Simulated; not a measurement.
**Sb_Li (site 1) in Li5SbO5 (C2/m), charge +4**

Aim: the structure, spin and electronic states of Sb_Li (site 1) in Li5SbO5 (C2/m) with charge +4. The model is a cell of 88 host atoms with 1 Li taken out and 1 Sb put in.

Calculated with an electronic-structure code; plane-wave PAW DFT, PBEsol; relaxation and single points of a defect supercell at fixed charge in a uniform background.

### Step 1. The starting structure

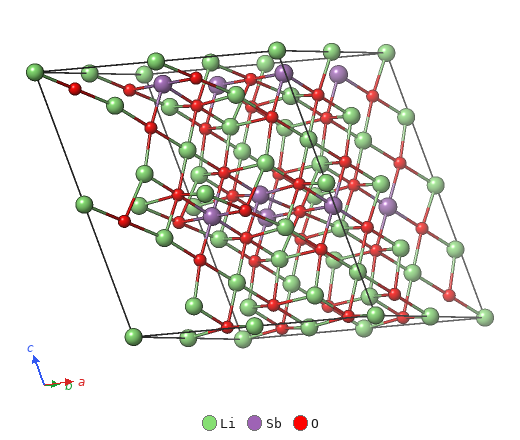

The cell as given, from a free direction (lithium green, antimony purple, oxygen red). Bonds to atoms that aren't drawn are left out. Some periodic images of atoms are drawn too.

The cell holds 88 atoms: 39 Li, 9 Sb and 40 O. Its edges and angles: a = 10.478 Å, b = 10.478 Å, c = 11.601 Å, α = 107.4°, β = 107.4°, γ = 45.2°. It derives from Li5SbO5 (space group C2/m). Nearest the centre at fractional (0.656, 0.656, 0.570): Sb81 at 0.00 Å, O73 at 2.00 Å, O66 at 2.05 Å, O44 at 2.05 Å, O87 at 2.07 Å, O85 at 2.22 Å, Li47 at 2.62 Å, Li25 at 2.62 Å. The cell carries charge +4.

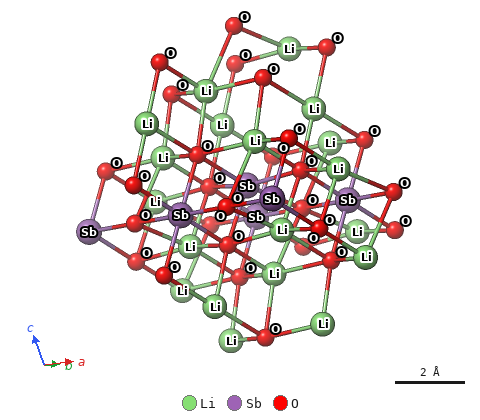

The atoms within 5 Å of the centre.

Screening for the image-charge correction: ε∞ = (3.28, 3.42, 3.24), ε0 = principal values (10.17, 11.71, 14.19), from a response run on this crystal (DFPT, PBEsol) at that run's own cell.

The cell's shortest repeat is 8.1 Å.

The run is spin-polarised, with the moment locked to 2 μB.

### Step 2. Geometry, PBEsol

Each atom starts 0.05 Å or so off its site in a random direction: a symmetric start keeps its symmetry, and would miss off-centre moves and Jahn–Teller distortions. Forces are taken at one point at (¼, ¼, ¼). The cell holds 4 electrons fewer than the neutral one, with a uniform background that keeps it neutral on the whole. The moment is locked at 2 μB to get this spin state; other moments, where tried, are runs of their own.

Contents of qp4_M2.relax/input.yaml:

```yaml
crystal:
  lattice:
    - [9.67252098, -4.02857631, -0.00426999]
    - [9.67252098, 4.02857631, -0.00426999]
    - [-3.76185093, 0.0, 10.97365032]
  atoms:
    - { symbol: Li, position: [0.14416166, 0.14416166, 0.32854629] }
    - { symbol: Li, position: [0.0, 0.0, 0.25] }
    - { symbol: Li, position: [0.34427385, 0.34427385, 0.43001391] }
    - { symbol: Li, position: [0.15572615, 0.15572615, 0.06998609] }
    - { symbol: Li, position: [0.35583834, 0.35583834, 0.17145371] }
    - { symbol: Sb, position: [0.0, 0.0, 0.0] }
    - { symbol: O, position: [0.07251339, 0.07251339, 0.41288109] }
    - { symbol: O, position: [0.25, 0.25, 0.0] }
    - { symbol: O, position: [0.42104472, 0.42104472, 0.34073076] }
    - { symbol: O, position: [0.07895528, 0.07895528, 0.15926924] }
    - { symbol: O, position: [0.42748661, 0.42748661, 0.08711891] }
    - { symbol: Li, position: [0.14416166, 0.14416166, 0.82854629] }
    - { symbol: Li, position: [0.0, 0.0, 0.75] }
    - { symbol: Li, position: [0.34427385, 0.34427385, 0.93001391] }
    - { symbol: Li, position: [0.15572615, 0.15572615, 0.56998609] }
    - { symbol: Li, position: [0.35583834, 0.35583834, 0.67145371] }
    - { symbol: Sb, position: [0.0, 0.0, 0.5] }
    - { symbol: O, position: [0.07251339, 0.07251339, 0.91288109] }
    - { symbol: O, position: [0.25, 0.25, 0.5] }
    - { symbol: O, position: [0.42104472, 0.42104472, 0.84073076] }
    - { symbol: O, position: [0.07895528, 0.07895528, 0.65926924] }
    - { symbol: O, position: [0.42748661, 0.42748661, 0.58711891] }
    - { symbol: Li, position: [0.14416166, 0.64416166, 0.32854629] }
    - { symbol: Li, position: [0.0, 0.5, 0.25] }
    - { symbol: Li, position: [0.34427385, 0.84427385, 0.43001391] }
    - { symbol: Li, position: [0.15572615, 0.65572615, 0.06998609] }
    - { symbol: Li, position: [0.35583834, 0.85583834, 0.17145371] }
    - { symbol: Sb, position: [0.0, 0.5, 0.0] }
    - { symbol: O, position: [0.07251339, 0.57251339, 0.41288109] }
    - { symbol: O, position: [0.25, 0.75, 0.0] }
    - { symbol: O, position: [0.42104472, 0.92104472, 0.34073076] }
    - { symbol: O, position: [0.07895528, 0.57895528, 0.15926924] }
    - { symbol: O, position: [0.42748661, 0.92748661, 0.08711891] }
    - { symbol: Li, position: [0.14416166, 0.64416166, 0.82854629] }
    - { symbol: Li, position: [0.0, 0.5, 0.75] }
    - { symbol: Li, position: [0.34427385, 0.84427385, 0.93001391] }
    - { symbol: Li, position: [0.15572615, 0.65572615, 0.56998609] }
    - { symbol: Li, position: [0.35583834, 0.85583834, 0.67145371] }
    - { symbol: Sb, position: [0.0, 0.5, 0.5] }
    - { symbol: O, position: [0.07251339, 0.57251339, 0.91288109] }
    - { symbol: O, position: [0.25, 0.75, 0.5] }
    - { symbol: O, position: [0.42104472, 0.92104472, 0.84073076] }
    - { symbol: O, position: [0.07895528, 0.57895528, 0.65926924] }
    - { symbol: O, position: [0.42748661, 0.92748661, 0.58711891] }
    - { symbol: Li, position: [0.64416166, 0.14416166, 0.32854629] }
    - { symbol: Li, position: [0.5, 0.0, 0.25] }
    - { symbol: Li, position: [0.84427385, 0.34427385, 0.43001391] }
    - { symbol: Li, position: [0.65572615, 0.15572615, 0.06998609] }
    - { symbol: Li, position: [0.85583834, 0.35583834, 0.17145371] }
    - { symbol: Sb, position: [0.5, 0.0, 0.0] }
    - { symbol: O, position: [0.57251339, 0.07251339, 0.41288109] }
    - { symbol: O, position: [0.75, 0.25, 0.0] }
    - { symbol: O, position: [0.92104472, 0.42104472, 0.34073076] }
    - { symbol: O, position: [0.57895528, 0.07895528, 0.15926924] }
    - { symbol: O, position: [0.92748661, 0.42748661, 0.08711891] }
    - { symbol: Li, position: [0.64416166, 0.14416166, 0.82854629] }
    - { symbol: Li, position: [0.5, 0.0, 0.75] }
    - { symbol: Li, position: [0.84427385, 0.34427385, 0.93001391] }
    - { symbol: Li, position: [0.65572615, 0.15572615, 0.56998609] }
    - { symbol: Li, position: [0.85583834, 0.35583834, 0.67145371] }
    - { symbol: Sb, position: [0.5, 0.0, 0.5] }
    - { symbol: O, position: [0.57251339, 0.07251339, 0.91288109] }
    - { symbol: O, position: [0.75, 0.25, 0.5] }
    - { symbol: O, position: [0.92104472, 0.42104472, 0.84073076] }
    - { symbol: O, position: [0.57895528, 0.07895528, 0.65926924] }
    - { symbol: O, position: [0.92748661, 0.42748661, 0.58711891] }
    - { symbol: Li, position: [0.64416166, 0.64416166, 0.32854629] }
    - { symbol: Li, position: [0.5, 0.5, 0.25] }
    - { symbol: Li, position: [0.84427385, 0.84427385, 0.43001391] }
    - { symbol: Li, position: [0.65572615, 0.65572615, 0.06998609] }
    - { symbol: Li, position: [0.85583834, 0.85583834, 0.17145371] }
    - { symbol: Sb, position: [0.5, 0.5, 0.0] }
    - { symbol: O, position: [0.57251339, 0.57251339, 0.41288109] }
    - { symbol: O, position: [0.75, 0.75, 0.0] }
    - { symbol: O, position: [0.92104472, 0.92104472, 0.34073076] }
    - { symbol: O, position: [0.57895528, 0.57895528, 0.15926924] }
    - { symbol: O, position: [0.92748661, 0.92748661, 0.08711891] }
    - { symbol: Li, position: [0.64416166, 0.64416166, 0.82854629] }
    - { symbol: Li, position: [0.5, 0.5, 0.75] }
    - { symbol: Li, position: [0.84427385, 0.84427385, 0.93001391] }
    - { symbol: Sb, position: [0.65572615, 0.65572615, 0.56998609] }
    - { symbol: Li, position: [0.85583834, 0.85583834, 0.67145371] }
    - { symbol: Sb, position: [0.5, 0.5, 0.5] }
    - { symbol: O, position: [0.57251339, 0.57251339, 0.91288109] }
    - { symbol: O, position: [0.75, 0.75, 0.5] }
    - { symbol: O, position: [0.92104472, 0.92104472, 0.84073076] }
    - { symbol: O, position: [0.57895528, 0.57895528, 0.65926924] }
    - { symbol: O, position: [0.92748661, 0.92748661, 0.58711891] }
  host:
    repeats: [2, 2, 2]
    atoms:
      - { symbol: Li, position: [0.28832333, 0.28832333, 0.65709259] }
      - { symbol: Li, position: [0.0, 0.0, 0.5] }
      # ... 9 more atoms of the perfect host
total_charge: 4
basis:
  ecutwfc: 420
  xc_grid: 2
hamiltonian:
  xc: pbesol
kpoints:
  mp_grid: { grid: [1, 1, 1], shift: [0.25, 0.25, 0.25] }
magnetization:
  spin_polarized: true
  initial_magnetization: 2
  spin_locking: { lock_magnetization: hard }
scf:
  occupations: { method: fixed }
  max_iter: 80
output:
  forces: true
  charged_corrections:
    epsilon: [3.28, 3.42, 3.24]
    static_epsilon: [[14.06, 0.0, 0.71], [0.0, 11.71, 0.0], [0.71, 0.0, 10.3]]
    defect_position: [0.655726, 0.655726, 0.569986]
relax:
  f_tol: 0.02
  max_steps: 80
  random_displacement: { amplitude: 0.05, seed: 3041 }
checkpoint:
  write: "../qp4_M2.relax.run"
  compress: false
  write_wavefunctions: true
  write_every: 100000
```

Started as:

```bash
dft run input.yaml --threads 4 --pin off --max-ram 7536MiB --backend cpu --events-out ev --progress --plain --runs-dir out
```

Numbers of over 12 decimals in the logs are rounded to 6 here.

The log of the run:

```text
[... repeated set-up lines and file paths are left out, and long positions are rounded to six places ...]
Engine: dft, aarch64-unknown-linux-gnu
Pseudopotentials: kind: paw
Pseudopotential: Li, paw, valence charge 3, recommended cutoff 420 eV (normal), Li.paw
Pseudopotential: Sb, paw, valence charge 15, recommended cutoff 420 eV (normal), Sb.paw
Pseudopotential: O, paw, valence charge 6, recommended cutoff 420 eV (normal), O.paw
Functional definition: PBEsol
  exchange = pbesol_x
  correlation = pbesol_c
Crystal: 88 atoms, lattice volume = 855.080 Å³
Basis set: ecut = 420 eV, 16739 PW (Γ), exchange–correlation on 144×144×160 points (8 copies of the dense FFT grid, shifted against one another)
Bands: 333, of which v1, the nominal top of the filled ones, is band 244 counted from 1 (243 counted from 0)
Symmetry: 1 space group operations
k-points: 1
Non-local potential: Li, projectors of the file, l = 0: 3, l = 1: 2, l = 2: 1
Non-local potential: Sb, projectors of the file, l = 0: 2, l = 1: 2, l = 2: 2, l = 3: 2
Non-local potential: O, projectors of the file, l = 0: 2, l = 1: 2, l = 2: 1
PAW form: soft (Blöchl's): semilocal exchange-correlation on the pseudo side does not see the compensation charge
PAW frozen core: Sb, regenerated for the run's functional, and the local potential with it (the file was generated under x = pbe(κ = 0.804, μ = 0.219515), c = pbe(β = 0.066725))
PAW frozen core: O, regenerated for the run's functional, and the local potential with it (the file was generated under x = pbe(κ = 0.804, μ = 0.219515), c = pbe(β = 0.066725))
PAW one-centre angular grid: Li, 110 points (default); XC on 64 Gauss nodes
PAW one-centre angular grid: Sb, 590 points (default); XC on 64 Gauss nodes
PAW one-centre angular grid: O, 110 points (default); XC on 64 Gauss nodes
Initial density: superposition of atomic densities (chi_scale 0.1, normalization cell, long waves kept (reshape's long-wave potential 0.19 eV rms))
Starting moments: Σ|m| = 2 μB on 88 of 88 sites
Initial wavefunctions: pseudopotential atomic-orbital guess
Functional: x = pbesol(κ = 0.804, μ = 0.123457), c = pbesol(β = 0.046)
SCF iter   1: F=—  HF=-88130.022326 eV  |F-HF|=—  |Δ(HF+E_count)|=         —  Δρ=4.89e-2 (↑4.34e-2 ↓4.89e-2)  dr2=7.39e1  dr2_m=7.17e-1  M=2.000 μB ∫|m|=2.065 μB  β_m=0.30  ethr=3.10e-3  ⟨swp⟩=4.0  Hψ=2112  notcnv=0  defer=168
preconditioner: auto → Resta (q_TF=auto, 2.485 Å⁻¹)  ε∞=3.1  [insulator: Δε(μ)=0.084 eV  Ē_g=15.620 eV  n_scr=214 (ndim 8)  ℏωp=22.7 eV  f_vac=0.000  ε∞_Penn≈3.1]
spin=Collinear: Resta preconditioning applied to the charge; magnetization (m = ρ↑ − ρ↓) channel mixes plain (no charge-response kernel on spin).
SCF iter   2: F=—  HF=-88116.276202 eV  |F-HF|=—  |Δ(HF+E_count)|=    1.37e1  Δρ=3.22e-2 (↑2.77e-2 ↓3.22e-2)  dr2=2.81e1  dr2_m=4.03e-1  M=2.000 μB ∫|m|=2.106 μB  β_m=0.44  ethr=3.10e-3  ⟨swp⟩=2.0  Hψ=854  notcnv=0  defer=172
SCF iter   3: F=—  HF=-88111.482911 eV  |F-HF|=—  |Δ(HF+E_count)|=    4.79e0  Δρ=3.61e-2 (↑1.58e-2 ↓3.61e-2)  dr2=2.87e1  dr2_m=1.38e0  M=2.000 μB ∫|m|=2.254 μB  β_m=0.40  ethr=3.10e-3  ⟨swp⟩=2.5  Hψ=1108  notcnv=0  defer=169
SCF iter   4: F=—  HF=-88108.685405 eV  |F-HF|=—  |Δ(HF+E_count)|=    2.80e0  Δρ=1.45e-2 (↑7.64e-3 ↓1.45e-2)  dr2=4.42e0  dr2_m=2.15e-1  M=2.000 μB ∫|m|=2.188 μB  β_m=0.43  ethr=3.10e-3  ⟨swp⟩=2.0  Hψ=991  notcnv=0  defer=174
SCF iter   5: F=—  HF=-88108.271662 eV  |F-HF|=—  |Δ(HF+E_count)|=   4.14e-1  Δρ=1.10e-2 (↑5.02e-3 ↓1.10e-2)  dr2=2.69e0  dr2_m=1.47e-1  M=2.000 μB ∫|m|=2.206 μB  β_m=0.40  ethr=9.05e-4  ⟨swp⟩=2.0  Hψ=881  notcnv=0  defer=174
SCF iter   6: F=—  HF=-88108.023982 eV  |F-HF|=—  |Δ(HF+E_count)|=   2.48e-1  Δρ=8.17e-3 (↑2.23e-3 ↓8.17e-3)  dr2=9.11e-1  dr2_m=1.26e-1  M=2.000 μB ∫|m|=2.224 μB  β_m=0.47  ethr=5.50e-4  ⟨swp⟩=2.0  Hψ=749  notcnv=0  defer=174
SCF iter   7: F=—  HF=-88108.110855 eV  |F-HF|=—  |Δ(HF+E_count)|=   8.69e-2  Δρ=1.03e-2 (↑1.92e-3 ↓1.03e-2)  dr2=1.56e0  dr2_m=1.80e-1  M=2.000 μB ∫|m|=2.222 μB  β_m=0.38  ethr=1.87e-4  ⟨swp⟩=2.0  Hψ=682  notcnv=0  defer=174
SCF iter   8: F=—  HF=-88108.052257 eV  |F-HF|=—  |Δ(HF+E_count)|=   5.86e-2  Δρ=7.36e-3 (↑1.57e-3 ↓7.36e-3)  dr2=8.11e-1  dr2_m=9.63e-2  M=2.000 μB ∫|m|=2.229 μB  β_m=0.36  ethr=1.87e-4  ⟨swp⟩=2.0  Hψ=523  notcnv=0  defer=173
SCF iter   9: F=—  HF=-88108.044904 eV  |F-HF|=—  |Δ(HF+E_count)|=   7.35e-3  Δρ=6.38e-3 (↑7.73e-4 ↓6.38e-3)  dr2=7.39e-1  dr2_m=7.82e-2  M=2.000 μB ∫|m|=2.207 μB  β_m=0.40  ethr=1.66e-4  ⟨swp⟩=2.0  Hψ=507  notcnv=0  defer=171
SCF iter  10: F=—  HF=-88108.058665 eV  |F-HF|=—  |Δ(HF+E_count)|=   1.38e-2  Δρ=7.36e-3 (↑8.45e-4 ↓7.36e-3)  dr2=6.42e-1  dr2_m=9.93e-2  M=2.000 μB ∫|m|=2.241 μB  β_m=0.29  ethr=1.52e-4  ⟨swp⟩=1.5  Hψ=683  notcnv=0  defer=164
SCF iter  11: F=—  HF=-88108.048671 eV  |F-HF|=—  |Δ(HF+E_count)|=   9.99e-3  Δρ=3.82e-3 (↑5.39e-4 ↓3.82e-3)  dr2=1.70e-1  dr2_m=2.67e-2  M=2.000 μB ∫|m|=2.216 μB  β_m=0.44  ethr=1.32e-4  ⟨swp⟩=1.0  Hψ=504  notcnv=0  defer=162
SCF iter  12: F=—  HF=-88108.051001 eV  |F-HF|=—  |Δ(HF+E_count)|=   2.33e-3  Δρ=6.00e-3 (↑4.43e-4 ↓6.00e-3)  dr2=4.53e-1  dr2_m=6.83e-2  M=2.000 μB ∫|m|=2.227 μB  β_m=0.35  ethr=3.48e-5  ⟨swp⟩=2.0  Hψ=721  notcnv=0  defer=171  recentre
[...]
relax step   5: F+E_penalty+E_count = -88112.76368820 eV  Δ(F+E_penalty+E_count) = -6.614e-2 eV  max|allowed force component| = 2.178e-1 eV/Å  Δτ_max = 0.1570 Å  (23 SCF iters, dr2 threshold 8.57e-5 eV, accepted)
relax step   6: F+E_penalty+E_count = -88112.77695977 eV  Δ(F+E_penalty+E_count) = -1.327e-2 eV  max|allowed force component| = 1.450e-1 eV/Å  Δτ_max = 0.0330 Å  (23 SCF iters, dr2 threshold 5.06e-6 eV, accepted)
relax step   7: F+E_penalty+E_count = -88112.75662977 eV  Δ(F+E_penalty+E_count) = +2.033e-2 eV  max|allowed force component| = 1.525e-1 eV/Å  Δτ_max = 0.1470 Å  (24 SCF iters, dr2 threshold 2.25e-6 eV, rejected (line search))
relax step   8: F+E_penalty+E_count = -88112.77374464 eV  Δ(F+E_penalty+E_count) = +3.215e-3 eV  max|allowed force component| = 1.340e-1 eV/Å  Δτ_max = 0.0413 Å  (37 SCF iters, rejected (line search))
[...]
relax step   9: F+E_penalty+E_count = -88112.77996499 eV  Δ(F+E_penalty+E_count) = -3.005e-3 eV  max|allowed force component| = 1.953e-2 eV/Å  Δτ_max = 0.0207 Å  (23 SCF iters, accepted)
NSCF: frozen V_eff on 1 k-points
the band table was solved once a step of the walk had ended and its energy, with any forces and stress, was formed, with the checks that follow a solve (3095 applications of the Hamiltonian). They found nothing against the state; [...]
SCF converged after 23 iterations
Stability checked in part: among states of this total moment the steps that led to this state did not find it unstable. No probe was made; neither looks for a lower state of another moment (fixed_total_moment; see scf.lower_state_search)
Magnetization: 2.0000 μB (245.0000 up, 243.0000 down)
Absolute magnetization: 2.1973 μB (∫|ρ↑−ρ↓|, with the PAW one-centre terms)
Spin contamination: 0.0027 ħ² per cell (⟨S²⟩ above its minimum at these occupations)
Per-site moments (μB) at R_I (Å): [(-0.000159877, 0.779919), (7.156947210645402e-5, 0.801728), (0.000278626, 0.836447), [... 85 left out ...]
Free energy (F): -88112.779965 eV
Harris-Foulkes:  -88112.779965 eV  (|F-HF|=1.18e-9)
Internal energy: -88112.779965 eV  (E = F + TS)
E sigma→0 (E₀):  -88112.779965 eV
Fermi energy:    5.592642 (↑ 5.784901, ↓ 5.395857) eV
--- Per-component energies (eV) ---
  E_band       = -5102.576886
  E_kinetic    = 9770.792243
  E_local      = -37699.398878  (includes V_loc(G=0)·N_el)
  E_nonlocal   = 3997.696795
  E_hartree    = 15227.988180
  E_xc         = -4572.785818
  E_vxc        = -5160.100958  (∫ρ·V_xc dr)
  E_paw        = -47437.063596  (= ΣΔE_a)
  E_vpaw       = -6467.640326  (= ΣTr[D̂ρ^β])
  E_aug_tail   = 0.097862  (compensation charges beyond the density's cutoff)
  E_ewald      = -27404.504982
  E_core_change = 4.398229  (= ΣΔE_core)
  E_smearing   = -0.000000  (= −TS)
  E_closure    = 0.000000  (closes the sum)
  E_deformation_potential = 67.246691  (in the stress; not in F)
  Σ components = -88112.779965   (vs F -88112.779965, Δ=0.00e0)
--- Forces (eV/Å), atoms counted from 1 ---
  atom   1  Li    -0.00288767    -0.00042874    -0.00090197
  atom   2  Li    -0.00057938    -0.00090156    -0.00005954
  [... 22 atoms left out ...]
  atom  25  Li    -0.00197774    -0.00181945    -0.00009724
  [... 12 atoms left out ...]
  atom  38  Li    -0.00186090    -0.00020157     0.00152824
  [... 5 atoms left out ...]
  atom  44  O     -0.00695839     0.00544536     0.00719272
  [... 2 atoms left out ...]
  atom  47  Li    -0.00219424     0.00167469    -0.00236805
  [... 12 atoms left out ...]
  atom  60  Li    -0.00105892     0.00139672     0.00083273
  [... 5 atoms left out ...]
  atom  66  O     -0.00490600    -0.00222667     0.00733952
  [... 6 atoms left out ...]
  atom  73  O      0.00583294     0.00241904    -0.00291651
  [... 7 atoms left out ...]
  atom  81  Sb    -0.01952595     0.00109149     0.00732817
  [... 3 atoms left out ...]
  atom  85  O     -0.00679879    -0.00218394     0.00225702
  [... 1 atom left out ...]
  atom  87  O      0.00476200    -0.00464252     0.00477398
  [... 1 atom left out ...]
  max |Σ_I F_I| component: 4.96e-6 eV/Å
--- Charged-cell corrections in eV (Makov–Payne, q = +4.000 e, ε = [[14.060, 0.000, 0.710], [0.000, 11.710, 0.000], [0.710, 0.000, 10.300]]) ---
  F (periodic)     = -88112.779965  (uncorrected; the corrections below are reported, never added to it)
  E_corr1          = +2.786004  (monopole, q²α_M/2ε̄L, of the cell on which ε is isotropic)
  F Makov-Payne    = -88109.993961  (F + E_corr1; no measured alignment; for a localised charge, not one spread in a band: unchecked)
  no potential alignment in this run, which stands beside a crystal: run the host's input off dft write-host-input, and read the two finished runs by dft place-levels (neither reads a slab, a wire or a sheet, whose cell leaves a vacuum)
--- Band table (eV) ---
  k-point 0 ↑: bands = ["-37.1472", "-37.0978", "-36.9907", "-36.9670", [... 325 left out ...] "17.5765", "17.6361", "17.6956", "17.7451"]
  k-point 0 ↓: bands = ["-37.1467", "-37.0978", "-36.9877", "-36.9665", [... 325 left out ...] "17.5985", "17.6583", "17.7212", "17.7663"]
--- Relaxed structure (9 steps of the walk, 7 accepted, 0 SCFs on fresh bases) ---
  F+E_penalty+E_count = -88112.77996499 eV   max|allowed force component| = 1.953e-2 eV/Å
  atoms:
    - { symbol: Li, position: [0.140966, 0.141401, 0.322070] }
    - { symbol: Li, position: [-0.000379, -0.003024, 0.248189] }
    [... 22 atoms left out ...]
    - { symbol: Li, position: [0.331141, 0.854547, 0.423605] }
    [... 12 atoms left out ...]
    - { symbol: Li, position: [0.327344, 0.868069, 0.680180] }
    [... 5 atoms left out ...]
    - { symbol: O, position: [0.424981, 0.925623, 0.585624] }
    [... 2 atoms left out ...]
    - { symbol: Li, position: [0.853802, 0.329708, 0.422778] }
    [... 12 atoms left out ...]
    - { symbol: Li, position: [0.867648, 0.331270, 0.681899] }
    [... 5 atoms left out ...]
    - { symbol: O, position: [0.924765, 0.425527, 0.585123] }
    [... 6 atoms left out ...]
    - { symbol: O, position: [0.583960, 0.587258, 0.437866] }
    [... 7 atoms left out ...]
    - { symbol: Sb, position: [0.666729, 0.667210, 0.601233] }
    [... 3 atoms left out ...]
    - { symbol: O, position: [0.738945, 0.739360, 0.497517] }
    [... 1 atom left out ...]
    - { symbol: O, position: [0.584403, 0.575608, 0.663607] }
    [... 1 atom left out ...]
```

The job ended after 10 min (4 threads of Arm Neoverse V1, shared host; peak memory 3.3 GiB; 40 min of CPU time).

(Continued in part 2 of 2.)

[Logs are printed without paths, hosts, clocks, repeated set-up lines and the standing remarks that a program may print on its own settings, such as how far it seeks lower states.]

[Hosts, paths, dates, database ids (printed as entryN), source tags and the programs' standing remarks are cut or masked in the printed files.]

[A defect's name tells the site on which it was built; relaxed atoms can leave that site.]

[For some hosts the program warned that the k-mesh of the response run may be too coarse for force constants and the static dielectric constant; such warnings are not shown here.]
